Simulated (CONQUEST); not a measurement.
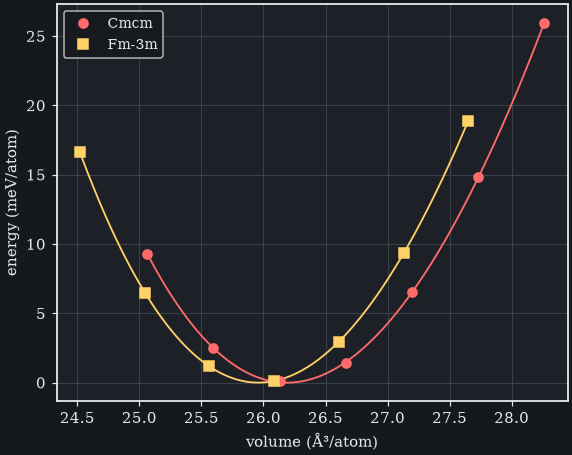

How it was computed, with CONQUEST 1.3: DFT in numerical atomic orbitals with pseudopotentials, no spin polarisation; energies at scaled volumes of the given cell, shape and fractions fixed, counted from the fit's minimum, third-order Birch-Murnaghan fit. Level: PBEsol.

- occupations: Fermi–Dirac
- smearing width: 0.05 eV
- potentials: PseudoDojo NC PBEsol

Energy against volume, with one curve for each structure, for PbS. Each energy curve has its own zero, so the curves don't rank the structures.

Settings that differ: Cmcm: k mesh 7×6×3; Fm-3m: k mesh 6×6×5.

The fitted equilibrium volumes, smallest first, are Fm-3m 25.959, Cmcm 26.190 Å³/atom. The fitted bulk moduli, smallest first, are Cmcm 57.3, Fm-3m 60.9 GPa.

Caveats: spin-orbit coupling left out, heavy elements; shape and atomic fractions are frozen while scaling, which makes layered, chain and framework solids too stiff.

Of two timed runs behind this (PBEsol equation of state), the shorter took 3.9 min of wall time and the longer 8.7 min, on one thread of Intel Xeon 6975P-C (Granite Rapids) or Intel Xeon Platinum 8581C (Emerald Rapids). The hosts were shared with other jobs.
